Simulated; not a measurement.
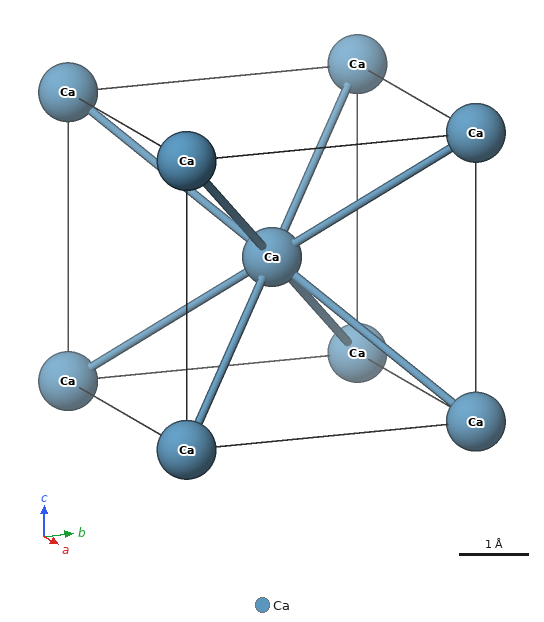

Fig. 1: The structure as given in the input (ball-and-stick view of the cell 2 times as large as that of the calculation, set on its symmetry axes, seen slightly off an axis). An atom can appear more than once, as a periodic image. Near neighbours in the periodic cell (some may lie outside the picture): Ca has 8 Ca at 3.91 Å.

## Ca: single-point calculation

System: Ca (I4/mmm, 1 atom in the cell).
Method: DFT PBEsol, scalar-relativistic, plane waves, PAW, no spin polarisation.

The structure derives from an entry of the Crystallography Open Database. It belongs to a series of runs on one base structure; here: strain +0.025 along x and y, -0.025 along z, atoms carried along.

### Log
```
Engine: dft, aarch64-unknown-linux-gnu
Pseudopotentials: kind: paw
Pseudopotential: Ca, paw, valence charge 10, recommended cutoff 420 eV (normal), Ca.paw
Functional definition: PBEsol
  exchange = pbesol_x
  correlation = pbesol_c
Crystal: 1 atoms, lattice volume = 46.053 Å³
Basis set: ecut = 420 eV, 911 PW (Γ), exchange–correlation on 54×54×54 points (8 copies of the dense FFT grid, shifted against one another)
Bands: 9, of which v1, the nominal top of the filled ones, is band 5 counted from 1 (4 counted from 0)
Symmetry: 16 space group operations
Space group: I4/mmm (ITA 139), of the structure as read, at distance tolerance 3.6e-5 Å
k-points: 349 of 4096
Non-local potential: Ca, projectors of the file, l = 0: 3, l = 1: 2, l = 2: 2
PAW form: soft (Blöchl's): semilocal exchange-correlation on the pseudo side does not see the compensation charge
PAW frozen core: Ca, regenerated for the run's functional, and the local potential with it (the file was generated under x = pbe(κ = 0.804, μ = 0.2195149727645171), c = pbe(β = 0.06672455060314922))
PAW one-centre angular grid: Ca, 110 points (default); XC on 64 Gauss nodes
Initial density: superposition of atomic densities (neutral atoms: chi_scale 0, normalization atom), corrected by the library's trained network
Initial wavefunctions: pseudopotential atomic-orbital guess
Functional: x = pbesol(κ = 0.804, μ = 0.12345679012345678), c = pbesol(β = 0.046)
SCF iter   1: F=—  HF=-1793.691201 eV  |F-HF|=—  |Δ(HF+E_count)|=         —  Δρ=2.24e-3  dr2=2.54e-3  ethr=1.77e-3  ⟨swp⟩=5.7  Hψ=25135  notcnv=0
preconditioner: auto → Kerker (q_TF=auto, 2.115 Å⁻¹)  [metal: Δε(μ)=0.001 eV  Ē_g=3.425 eV  σ=0.150 eV  W_gap=0.00  n_scr=12 (ndim 8)  ℏωp=7.7 eV  f_vac=0.000  D(μ)=1.52/eV (n_scr^D=12)]
SCF iter   2: F=—  HF=-1793.690499 eV  |F-HF|=—  |Δ(HF+E_count)|=   7.02e-4  Δρ=1.03e-3  dr2=6.08e-4  ethr=2.54e-5  ⟨swp⟩=2.0  Hψ=7226  notcnv=0
SCF iter   3: F=—  HF=-1793.690264 eV  |F-HF|=—  |Δ(HF+E_count)|=   2.35e-4  Δρ=2.42e-4  dr2=3.84e-5  ethr=6.08e-6  ⟨swp⟩=2.7  Hψ=5060  notcnv=0
SCF iter   4: F=—  HF=-1793.690253 eV  |F-HF|=—  |Δ(HF+E_count)|=   1.09e-5  Δρ=4.68e-5  dr2=8.83e-7  ethr=3.84e-7  ⟨swp⟩=2.1  Hψ=3779  notcnv=0
SCF iter   5: F=—  HF=-1793.690253 eV  |F-HF|=—  |Δ(HF+E_count)|=   7.40e-8  Δρ=1.16e-5  dr2=1.01e-7  ethr=8.83e-9  ⟨swp⟩=2.1  Hψ=3982  notcnv=0
SCF iter   6: F=-1793.690253 eV  HF=-1793.690253 eV  |F-HF|=5.61e-10  |Δ(HF+E_count)|=   5.15e-9  Δρ=1.28e-6  dr2=4.61e-10  ethr=1.00e-9  ⟨swp⟩=4.8  Hψ=15559  notcnv=0
SCF 1 converged in 6 iterations: F = -1793.690253 eV  dr2 = 4.61e-10
  greatest PAW one-centre occupation: 0.996 electrons in one spin orbital (limit 2), on the Ca atom at site 0 (counted from 0), in its partial waves of l = 0
SCF converged after 6 iterations
Free energy (F): -1793.690253 eV
Harris-Foulkes:  -1793.690253 eV  (|F-HF|=5.61e-10)
Internal energy: -1793.672891 eV  (E = F + TS)
E sigma→0 (E₀):  -1793.681572 eV
Entropy (-TS):   -0.017362 eV (-17.362 meV/atom)
Fermi energy:    4.342029 eV
--- Per-component energies (eV) ---
  E_band       = -182.419718
  E_kinetic    = 274.299655
  E_local      = -875.136805  (includes V_loc(G=0)·N_el)
  E_nonlocal   = 64.543008
  E_hartree    = 293.077730
  E_xc         = -133.763774
  E_vxc        = -167.547605  (∫ρ·V_xc dr)
  E_paw        = -836.656200  (= ΣΔE_a)
  E_vpaw       = -64.733587  (= ΣTr[D̂ρ^β])
  E_aug_tail   = -0.000006  (compensation charges beyond the density's cutoff)
  E_ewald      = -580.155295
  E_core_change = 0.118794  (= ΣΔE_core)
  E_smearing   = -0.017362  (= −TS)
  E_closure    = 0.000000  (closes the sum)
  Σ components = -1793.690253   (vs F -1793.690253, Δ=0.00e0)
--- Forces (eV/Å), atoms counted from 1 ---
  atom   1  Ca     0.00000000     0.00000000     0.00000000
  max |Σ_I F_I| component: 3.94e-31 eV/Å
--- Stress (GPa, compression-positive) ---
       -1.850893      -0.000000      -0.000000
       -0.000000      -1.850893       0.000000
        0.000000      -0.000000      -1.817065
  P = ⅓ Tr σ = -1.8396 GPa (-18.396 kbar)
--- Band table (eV; the first three rows and the last of 349) ---
  k-point 0: bands = ["-37.7719", "-18.7746", "-18.7699", "-18.7699", "0.4248", "6.3590", "6.5732", "6.5732", "7.3269"]
  k-point 1: bands = ["-37.7716", "-18.7759", "-18.7739", "-18.7698", "0.4885", "6.3396", "6.5388", "6.6203", "7.2791"]
  k-point 2: bands = ["-37.7705", "-18.7853", "-18.7794", "-18.7696", "0.6774", "6.2545", "6.4437", "6.7593", "7.1819"]
  k-point 348: bands = ["-37.7543", "-18.8481", "-18.8481", "-18.8427", "4.4317", "4.5182", "7.6558", "7.6558", "8.1644"]
```

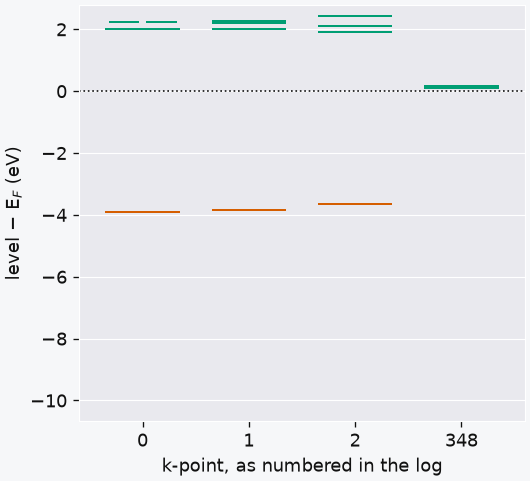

Fig. 2: Kohn–Sham levels near the Fermi level (dotted) at the few k-points that the log prints; levels within 0.02 eV of each other stand side by side. The system is metallic on the full mesh.

This output came from the following input.

### Input
```yaml
crystal:
  lattice:
    - [-2.296, 2.296, 2.184]
    - [2.296, -2.296, 2.184]
    - [2.296, 2.296, -2.184]
  atoms:
    - { symbol: Ca, position: [0.0, 0.0, 0.0] }
basis:
  ecutwfc: 420
kpoints:
  mp_grid: { grid: [16, 16, 16] }
hamiltonian:
  xc: pbesol
scf:
  occupations: { method: gaussian, width: 0.15 }
output:
  forces: true
  stress: true
  eigenvalues: true
```

Launch command:
```bash
dft run input.yaml --threads 1 --pin off --max-ram 2560MiB --backend cpu --events-out ev --progress --plain --runs-dir out
```

### Summary

| quantity | value |
| --- | --- |
| outcome | converged |
| space group (tolerance 0.01 Å) | I4/mmm (139) |
| electrons treated | 10 |
| free energy | −1793.6903 eV |
| Fermi energy | 4.342 eV |
| gap on the k-point mesh | none (metallic) |
| pressure | −1.84 GPa |
| largest force (length of the vector) | under 0.001 eV/Å |
| hardware | 1 thread of Arm Neoverse V1, 24 GiB of memory available, shared host |
| wall time | 7.8 s |
| peak memory | 0.4 GiB |
